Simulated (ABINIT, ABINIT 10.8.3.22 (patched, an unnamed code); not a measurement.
**A GW run on RbCl (Pm-3m) in ABINIT, with inputs changed**

A base run on RbCl (Pm-3m), then changed inputs.

Main program and level: ABINIT 10.8.3.22 (patched build); LDA and many-body steps on it, plane waves.

## 1. Set-up

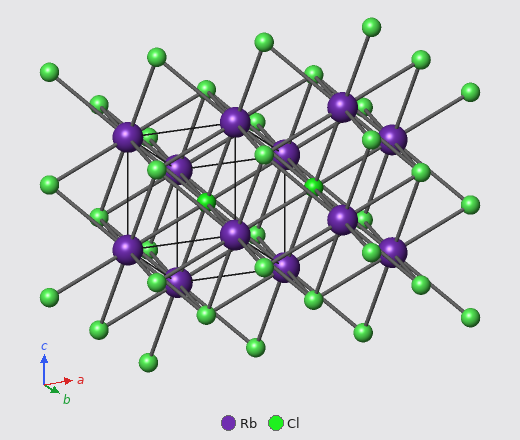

Start, viewed from a free direction; rubidium purple, chlorine green. 2×1×1 cells are drawn. Some periodic images of atoms are drawn too.

The cell and positions are those that the Materials Project relaxed with its own functionals (PBE, PBE+U or r2SCAN), kept fixed. This is not the form that RbCl usually takes at ambient conditions.

## 2. Screening, 2×2×2 mesh, 48 bands, screening to 114.3 eV

This step: ABINIT 10.8.3.22 (patched build); RPA screening on LDA, plane waves, norm-conserving pseudopotentials.

The RPA dielectric matrix is built and inverted for each q.

run.abi reads:

```
acell 3*1.0 Angstrom
rprim 
  3.935970510000 0.000000000000 0.000000000000
  0.000000000000 3.935970510000 0.000000000000
  0.000000000000 0.000000000000 3.935970510000
ntypat 2
znucl 37 17
natom 2
typat 1 2
xred 
  0.000000000000 0.000000000000 0.000000000000
  0.500000000000 0.500000000000 0.500000000000
pp_dirpath "pseudos"
pseudos "Rb.upf, Cl.upf"
ecut 24
ngkpt 2 2 2
nshiftk 1
shiftk 0 0 0
kptopt 1
chksymbreak 0
istwfk *1
occopt 1
irdwfk 1
optdriver 3
nband 48
ecuteps 4.2
inclvkb 2
awtr 1
symchi 1
indata_prefix "in"
outdata_prefix "out"
tmpdata_prefix "tmp"
```

Run with:

```console
$ abinit run.abi > log
```

Output:

```text
.Version 10.8.3.22 of ABINIT. v10.8.2 released Aug 2026.

 Symmetries : space group Pm -3 m (#221); Bravais cP (primitive cubic)
[... echo of the input left out ...]
== DATASET  1 ==================================================================
-   mpi_nproc: 1, omp_nthreads: -1 (-1 if OMP is not activated)

--- !DatasetInfo
iteration_state: {dtset: 1, }
dimensions: {natom: 2, nkpt: 4, mband: 48, nsppol: 1, nspinor: 1, nspden: 1, mpw: 2360, }
cutoff_energies: {ecut:  24.0, pawecutdg:  -1.0, }
electrons: {nelect:   1.60000000E+01, charge:   0.00000000E+00, occopt:   1.00000000E+00, tsmear:   1.00000000E-02, }

 SCREENING: Calculation of the susceptibility and dielectric matrices

 Based on a program developped by R.W. Godby, V. Olevano, G. Onida, and L. Reining.
 Incorporated in ABINIT by V. Olevano, G.-M. Rignanese, and M. Torrent.
.Using double precision arithmetic ; gwpc =  8

[... cell and pseudopotentials left out ...]
--------------------------------------------------------------------------------

 ==== K-mesh for the wavefunctions ====
 Number of points in the irreducible wedge :     4
[... list of points left out ...]
 Together with 48 symmetry operations and time-reversal symmetry
 yields     8 points in the full Brillouin Zone.

 ==== Q-mesh for the screening function ====
 Number of points in the irreducible wedge :     4
[... list of points left out ...]
 Together with 48 symmetry operations and time-reversal symmetry
 yields     8 points in the full Brillouin Zone.

 setmesh: FFT mesh size selected  =    24x   24x   24
          total number of points  =        13824

 vcoul_init : cutoff-mode = AUXILIARY_FUNCTION
 q-points for optical limit:   1
     1)      0.000010    0.000020    0.000030

- screening: taking advantage of time-reversal symmetry
- Maximum band index for partially occupied states nbvw = 8
- Remaining bands to be divided among processors   nbcw = 40
- Number of bands treated by each node ~40

 Number of electrons calculated from density =   16.0000; Expected =   16.0000
 average of density, n =  0.038884
 r_s =    1.8311
 omega_plasma =   19.0213 [eV]

 calculating chi0 at frequencies [eV] :
  1    0.000000E+00    0.000000E+00
  2    0.000000E+00    1.902127E+01

--------------------------------------------------------------------------------
  q-point number  1        q = ( 0.000000, 0.000000, 0.000000) [r.l.u.]
--------------------------------------------------------------------------------
[... chi0 elements left out ...]
 For q-point:  0.000010 0.000020 0.000030
  dielectric constant =   3.0911
  dielectric constant without local fields =   3.5811

  Average fulfillment of the sum rule on Im[epsilon] for q-point    1 :     59.97  [%]
[... wings left out ...]
  q-point number  2        q = ( 0.500000, 0.000000, 0.000000) [r.l.u.]
--------------------------------------------------------------------------------
[... chi0 elements left out ...]
  Average fulfillment of the sum rule on Im[epsilon] for q-point    2 :     71.74  [%]

 [... 2 further q-points ...]
```

It took 6.9 s on 1 MPI rank of Arm Neoverse N1, shared host; peak memory 0.11 GiB.

Numbers from this step:

| Item | Value |
| --- | --- |
| ε∞ with local fields, on this mesh, along the program's q direction | 3.091 |
| the same without local fields | 3.581 |
| plasma frequency | 19.02 eV |
| plane waves in the screening matrix | 171 |

Local fields lower ε∞ by 14 %. On a Γ-centred mesh this coarse the value itself is usually too large, while a short band sum pulls it down.

## 3. Base

The self-energy is evaluated for the states that the input lists, and the levels follow from it, in one-shot runs by the linearised quasiparticle equation.

This step: G0W0 on LDA, plane waves, norm-conserving pseudopotentials.

run.abi, as its differences from that of step 2:

```diff
@@ -23,8 +23,17 @@
 irdwfk 1
-optdriver 3
+optdriver 4
 nband 48
+gwcalctyp 0
+ecutsigx 24
+symsigma 1
+nkptgw 2
+kptgw 
+  0.5000000000 0.5000000000 0.0000000000
+  0.0000000000 0.0000000000 0.0000000000
+bdgw 
+  6 10
+  6 11
 ecuteps 4.2
-inclvkb 2
-awtr 1
-symchi 1
+irdscr 1
+ppmodel 1
 indata_prefix "in"
```

Run with:

```console
$ abinit run.abi > log
```

Output:

```text
.Version 10.8.3.22 of ABINIT. v10.8.2 released Aug 2026.

 Symmetries : space group Pm -3 m (#221); Bravais cP (primitive cubic)
[... echo of the input left out ...]
== DATASET  1 ==================================================================
-   mpi_nproc: 1, omp_nthreads: -1 (-1 if OMP is not activated)

--- !DatasetInfo
iteration_state: {dtset: 1, }
dimensions: {natom: 2, nkpt: 4, mband: 48, nsppol: 1, nspinor: 1, nspden: 1, mpw: 2360, }
cutoff_energies: {ecut:  24.0, pawecutdg:  -1.0, }
electrons: {nelect:   1.60000000E+01, charge:   0.00000000E+00, occopt:   1.00000000E+00, tsmear:   1.00000000E-02, }

 SIGMA: Calculation of the GW corrections

 Based on a program developped by R.W. Godby, V. Olevano, G. Onida, and L. Reining.
 Incorporated in ABINIT by V. Olevano, G.-M. Rignanese, and M. Torrent.
.Using double precision arithmetic ; gwpc =  8

[... cell and pseudopotentials left out ...]
--------------------------------------------------------------------------------

 ==== K-mesh for the wavefunctions ====
 Number of points in the irreducible wedge :     4
[... list of points left out ...]
 Together with 48 symmetry operations and time-reversal symmetry
 yields     8 points in the full Brillouin Zone.

 ==== Q-mesh for screening function ====
 Number of points in the irreducible wedge :     4
[... list of points left out ...]
 Together with 48 symmetry operations and time-reversal symmetry
 yields     8 points in the full Brillouin Zone.

 vcoul_init : cutoff-mode = AUXILIARY_FUNCTION
 q-points for optical limit:   1
     1)      0.000010    0.000020    0.000030
 setmesh: FFT mesh size selected  =    36x   36x   36
          total number of points  =        46656

 Number of electrons calculated from density =   16.0000; Expected =   16.0000
 average of density, n =  0.038884
 r_s =    1.8311
 omega_plasma =   19.0213 [eV]

 === KS Band Gaps ===
  >>>> For spin  1
   Minimum direct gap =   4.6201 [eV], located at k-point      :   0.0000  0.0000  0.0000
   Fundamental gap    =   4.5235 [eV], Top of valence bands at :   0.5000  0.5000  0.0000
                                       Bottom of conduction at :   0.0000  0.0000  0.0000
 SIGMA fundamental parameters:
 PLASMON POLE MODEL  1
 number of plane-waves for SigmaX                 2325
 number of plane-waves for SigmaC and W            171
 number of plane-waves for wavefunctions          2325
 number of bands                                    48
 number of independent spin polarizations            1
 number of spinorial components                      1
 number of k-points in IBZ                           4
 number of q-points in IBZ                           4
 number of symmetry operations                      48
 number of k-points in BZ                            8
 number of q-points in BZ                            8
 number of frequencies for dSigma/dE                 9
 frequency step for dSigma/dE [eV]                0.25
 number of omega for Sigma on real axis              0
 max omega for Sigma on real axis  [eV]           0.00
 zcut for avoiding poles [eV]                     0.10

 EPSILON^-1 parameters (SCR file):
 dimension of the eps^-1 matrix on file            171
 dimension of the eps^-1 matrix used               171
 number of plane-waves for wavefunctions          2325
 number of bands                                    48
 number of q-points in IBZ                           4
 number of frequencies                               2
 number of real frequencies                          1
 number of imag frequencies                          1

 matrix elements of self-energy operator (all in [eV])

 Perturbative Calculation

--- !SelfEnergy_ee
iteration_state: {dtset: 1, }
kpoint     : [   0.500,    0.500,    0.000, ]
spin       : 1
KS_gap     :    5.838
QP_gap     :    8.731
Delta_QP_KS:    2.894
data: !SigmaeeData |
     Band     E0 <VxcDFT>   SigX SigC(E0)      Z dSigC/dE  Sig(E)    E-E0       E
        6  -1.325 -13.412 -17.767   2.680   0.802  -0.247 -14.754  -1.343  -2.668
        7  -1.325 -13.412 -17.767   2.680   0.802  -0.247 -14.754  -1.343  -2.668
        8  -0.461 -14.135 -18.527   2.754   0.801  -0.248 -15.448  -1.312  -1.773
        9   5.377  -8.187  -3.322  -3.022   0.858  -0.165  -6.605   1.581   6.958
       10   6.177  -8.822  -3.834  -2.992   0.857  -0.167  -7.112   1.710   7.888

--- !SelfEnergy_ee
iteration_state: {dtset: 1, }
kpoint     : [   0.000,    0.000,    0.000, ]
spin       : 1
KS_gap     :    4.620
QP_gap     :    7.369
Delta_QP_KS:    2.749
data: !SigmaeeData |
     Band     E0 <VxcDFT>   SigX SigC(E0)      Z dSigC/dE  Sig(E)    E-E0       E
        6  -0.557 -14.071 -18.435   2.730   0.802  -0.247 -15.381  -1.309  -1.867
        7  -0.557 -14.071 -18.435   2.730   0.802  -0.247 -15.381  -1.309  -1.867
        8  -0.557 -14.071 -18.435   2.730   0.802  -0.247 -15.381  -1.309  -1.867
        9   4.063  -8.425  -3.597  -3.147   0.856  -0.169  -6.986   1.439   5.502
       10   5.467  -8.181  -3.334  -2.949   0.859  -0.165  -6.552   1.630   7.097
       11   5.467  -8.181  -3.334  -2.949   0.859  -0.165  -6.552   1.630   7.097

== END DATASET(S) ==============================================================
================================================================================

 -outvars: echo values of variables after computation  --------
           etotal      0.0000000000E+00
            nband          48
             nkpt           4
          spgroup         221
 [... the other variables as echoed above ...]

 Calculation completed.
```

It took 9.7 s on 1 MPI rank; peak memory 0.12 GiB.

Numbers from this step:

```
G0W0 gap on the points computed              : 7.275 eV
starting gap on the mesh                     : 4.523 eV
k of the valence top                         : 0.5, 0.5, 0
k of the conduction bottom                   : 0, 0, 0
Z at the valence top                         : 0.801
Z at the conduction bottom                   : 0.856
least direct G0W0 gap on the computed points : 7.369 eV
```

The gap on the mesh goes from 4.52 eV to 7.27 eV, a correction of +2.75 eV.

## 4. Smaller part of the screening matrix

run.abi, as its differences from that of step 3:

```diff
@@ -35,3 +35,3 @@
   6 11
-ecuteps 4.2
+ecuteps 2.1
 irdscr 1
```

Run with:

```console
$ abinit run.abi > log
```

Output:

```text
.Version 10.8.3.22 of ABINIT. v10.8.2 released Aug 2026.

 Symmetries : space group Pm -3 m (#221); Bravais cP (primitive cubic)
[... echo of the input left out ...]
== DATASET  1 ==================================================================
-   mpi_nproc: 1, omp_nthreads: -1 (-1 if OMP is not activated)

--- !DatasetInfo
iteration_state: {dtset: 1, }
dimensions: {natom: 2, nkpt: 4, mband: 48, nsppol: 1, nspinor: 1, nspden: 1, mpw: 2360, }
cutoff_energies: {ecut:  24.0, pawecutdg:  -1.0, }
electrons: {nelect:   1.60000000E+01, charge:   0.00000000E+00, occopt:   1.00000000E+00, tsmear:   1.00000000E-02, }

 SIGMA: Calculation of the GW corrections

 Based on a program developped by R.W. Godby, V. Olevano, G. Onida, and L. Reining.
 Incorporated in ABINIT by V. Olevano, G.-M. Rignanese, and M. Torrent.
.Using double precision arithmetic ; gwpc =  8

[... cell and pseudopotentials left out ...]
--------------------------------------------------------------------------------

 ==== K-mesh for the wavefunctions ====
 Number of points in the irreducible wedge :     4
[... list of points left out ...]
 Together with 48 symmetry operations and time-reversal symmetry
 yields     8 points in the full Brillouin Zone.

 ==== Q-mesh for screening function ====
 Number of points in the irreducible wedge :     4
[... list of points left out ...]
 Together with 48 symmetry operations and time-reversal symmetry
 yields     8 points in the full Brillouin Zone.

 vcoul_init : cutoff-mode = AUXILIARY_FUNCTION
 q-points for optical limit:   1
     1)      0.000010    0.000020    0.000030
 setmesh: FFT mesh size selected  =    36x   36x   36
          total number of points  =        46656

 Number of electrons calculated from density =   16.0000; Expected =   16.0000
[...]
number of omega for Sigma on real axis              0
 max omega for Sigma on real axis  [eV]           0.00
 zcut for avoiding poles [eV]                     0.10

 EPSILON^-1 parameters (SCR file):
 dimension of the eps^-1 matrix on file            171
 dimension of the eps^-1 matrix used                57
 number of plane-waves for wavefunctions          2325
 number of bands                                    48
 number of q-points in IBZ                           4
 number of frequencies                               2
 number of real frequencies                          1
 number of imag frequencies                          1

 matrix elements of self-energy operator (all in [eV])

 Perturbative Calculation

--- !SelfEnergy_ee
iteration_state: {dtset: 1, }
kpoint     : [   0.500,    0.500,    0.000, ]
spin       : 1
KS_gap     :    5.838
QP_gap     :    8.672
Delta_QP_KS:    2.835
data: !SigmaeeData |
     Band     E0 <VxcDFT>   SigX SigC(E0)      Z dSigC/dE  Sig(E)    E-E0       E
        6  -1.325 -13.412 -17.767   2.685   0.812  -0.232 -14.768  -1.356  -2.681
        7  -1.325 -13.412 -17.767   2.685   0.812  -0.232 -14.768  -1.356  -2.681
        8  -0.461 -14.135 -18.527   2.786   0.812  -0.231 -15.439  -1.304  -1.765
[...]
--- !SelfEnergy_ee
iteration_state: {dtset: 1, }
kpoint     : [   0.000,    0.000,    0.000, ]
spin       : 1
KS_gap     :    4.620
QP_gap     :    7.309
Delta_QP_KS:    2.689
data: !SigmaeeData |
     Band     E0 <VxcDFT>   SigX SigC(E0)      Z dSigC/dE  Sig(E)    E-E0       E
[...]
10   5.467  -8.181  -3.334  -3.022   0.859  -0.164  -6.614   1.568   7.035
       11   5.467  -8.181  -3.334  -3.022   0.859  -0.164  -6.614   1.568   7.035

== END DATASET(S) ==============================================================
================================================================================

 -outvars: echo values of variables after computation  --------
           etotal      0.0000000000E+00
            nband          48
             nkpt           4
          spgroup         221
 [... the other variables as echoed above ...]

 Calculation completed.
```

Elapsed: 4.7 s, on 1 MPI rank; peak memory 0.11 GiB.

Numbers from this step:

| Quantity | Value |
| --- | --- |
| G0W0 gap on the points computed | 7.212 eV |
| starting gap on the mesh | 4.523 eV |
| k of the valence top | 0.5, 0.5, 0 |
| k of the conduction bottom | 0, 0, 0 |
| Z at the valence top | 0.812 |
| Z at the conduction bottom | 0.858 |
| least direct G0W0 gap on the computed points | 7.309 eV |

## 5. Exchange cutoff of one hartree

run.abi, as its differences from that of step 4:

```diff
@@ -26,3 +26,3 @@
 gwcalctyp 0
-ecutsigx 24
+ecutsigx 1
 symsigma 1
@@ -35,3 +35,3 @@
   6 11
-ecuteps 2.1
+ecuteps 4.2
 irdscr 1
```

Run with:

```console
$ abinit run.abi > log
```

Output:

```text
.Version 10.8.3.22 of ABINIT. v10.8.2 released Aug 2026.

 Symmetries : space group Pm -3 m (#221); Bravais cP (primitive cubic)
[... echo of the input left out ...]
== DATASET  1 ==================================================================
-   mpi_nproc: 1, omp_nthreads: -1 (-1 if OMP is not activated)

--- !DatasetInfo
iteration_state: {dtset: 1, }
dimensions: {natom: 2, nkpt: 4, mband: 48, nsppol: 1, nspinor: 1, nspden: 1, mpw: 2360, }
cutoff_energies: {ecut:  24.0, pawecutdg:  -1.0, }
electrons: {nelect:   1.60000000E+01, charge:   0.00000000E+00, occopt:   1.00000000E+00, tsmear:   1.00000000E-02, }

 SIGMA: Calculation of the GW corrections

 Based on a program developped by R.W. Godby, V. Olevano, G. Onida, and L. Reining.
 Incorporated in ABINIT by V. Olevano, G.-M. Rignanese, and M. Torrent.
.Using double precision arithmetic ; gwpc =  8

[... cell and pseudopotentials left out ...]
--------------------------------------------------------------------------------

 ==== K-mesh for the wavefunctions ====
 Number of points in the irreducible wedge :     4
[... list of points left out ...]
 Together with 48 symmetry operations and time-reversal symmetry
 yields     8 points in the full Brillouin Zone.

 ==== Q-mesh for screening function ====
 Number of points in the irreducible wedge :     4
[... list of points left out ...]
 Together with 48 symmetry operations and time-reversal symmetry
 yields     8 points in the full Brillouin Zone.

 vcoul_init : cutoff-mode = AUXILIARY_FUNCTION
 q-points for optical limit:   1
     1)      0.000010    0.000020    0.000030
 setmesh: FFT mesh size selected  =    20x   20x   20
          total number of points  =         8000

 Number of electrons calculated from density =   16.0000; Expected =   16.0000
[...]
number of omega for Sigma on real axis              0
 max omega for Sigma on real axis  [eV]           0.00
 zcut for avoiding poles [eV]                     0.10

 EPSILON^-1 parameters (SCR file):
 dimension of the eps^-1 matrix on file            171
 dimension of the eps^-1 matrix used                19
 number of plane-waves for wavefunctions          2325
 number of bands                                    48
 number of q-points in IBZ                           4
 number of frequencies                               2
 number of real frequencies                          1
 number of imag frequencies                          1

 matrix elements of self-energy operator (all in [eV])

 Perturbative Calculation

--- !SelfEnergy_ee
iteration_state: {dtset: 1, }
kpoint     : [   0.500,    0.500,    0.000, ]
spin       : 1
KS_gap     :    5.838
QP_gap     :    6.458
Delta_QP_KS:    0.621
data: !SigmaeeData |
     Band     E0 <VxcDFT>   SigX SigC(E0)      Z dSigC/dE  Sig(E)    E-E0       E
        6  -1.325 -13.412 -14.048   2.543   0.836  -0.197 -11.819   1.593   0.268
        7  -1.325 -13.412 -14.048   2.543   0.836  -0.197 -11.819   1.593   0.268
        8  -0.461 -14.135 -14.470   2.659   0.837  -0.195 -12.189   1.946   1.485
[...]
--- !SelfEnergy_ee
iteration_state: {dtset: 1, }
kpoint     : [   0.000,    0.000,    0.000, ]
spin       : 1
KS_gap     :    4.620
QP_gap     :    5.540
Delta_QP_KS:    0.919
data: !SigmaeeData |
     Band     E0 <VxcDFT>   SigX SigC(E0)      Z dSigC/dE  Sig(E)    E-E0       E
[...]
10   5.467  -8.181  -2.195  -3.052   0.862  -0.161  -5.653   2.529   7.995
       11   5.467  -8.181  -2.195  -3.052   0.862  -0.161  -5.653   2.529   7.995

== END DATASET(S) ==============================================================
================================================================================

 -outvars: echo values of variables after computation  --------
           etotal      0.0000000000E+00
            nband          48
             nkpt           4
          spgroup         221
 [... the other variables as echoed above ...]

 Calculation completed.
```

Wall time 3.4 s (1 MPI rank); peak memory 0.09 GiB.

The run ended normally, though the input holds a fault or crude settings.

The fault put into this input: exchange cutoff of one hartree. It printed a gap of 5.44 eV, an artefact of the input.

## 6. The runs together

Times are wall times on 1 MPI rank of Arm Neoverse N1, shared host, good to a factor of about two. A run's time includes the screening step that it read.

```csv
run,mesh,bands,screening cutoff (eV),DFT gap (eV),gap on the mesh (eV),direct (eV),ε∞ used,time
base,2×2×2,48,114.3,4.523,7.275,7.369,3.09,17 s
smaller part of the screening matrix,2×2×2,48,57.1,4.523,7.212,7.309,3.09,12 s
```

## 7. Outcome

```yaml
base: 7.275 eV
smaller_part_of_the_screening_matrix: 7.212 eV
known_limits: not at the basis limit; no spin-orbit coupling; coarse k mesh
```

**Reading.** Smaller part of the screening matrix: −0.063 eV against base (keys changed: ecuteps). Bands and cutoff are finite, so the gap is not at the basis limit. The miss can reach some tenths of an eV and take either sign; the mesh is an error of its own. In the G0W0 runs levels were corrected at 2 k points alone, so a gap called «on the mesh» is the least over those, and an edge elsewhere would be missed. The 2×2×2 mesh is coarse for this cell, which bears on the long-range parts of exchange and screening. The many-body steps are scalar-relativistic: spin-orbit coupling is not in them.

[Paths, hosts, dates, memory and timing lines, banners, echoed tables and standing remarks are left out of the program output.]

[Logs are printed without paths, hosts, clocks, repeated set-up lines and the standing remarks that a program may print on its own settings, such as how far it seeks lower states.]

[Runs of the session that timed out or met a known fault of the program may be left out.]

[Hosts, paths, dates, database ids (printed as entryN), source tags and the programs' standing remarks are cut or masked in the printed files.]

[G0W0 gaps are taken among the corrected bands and points alone; a level outside them can change the order at an edge.]

[Where the unnamed code stands beside ABINIT at settings called matched, ABINIT's density can come from a denser mesh and the files from another edition; pairs whose starting gaps differed by over 0.03 eV were left out, so agreement reads better than it is.]
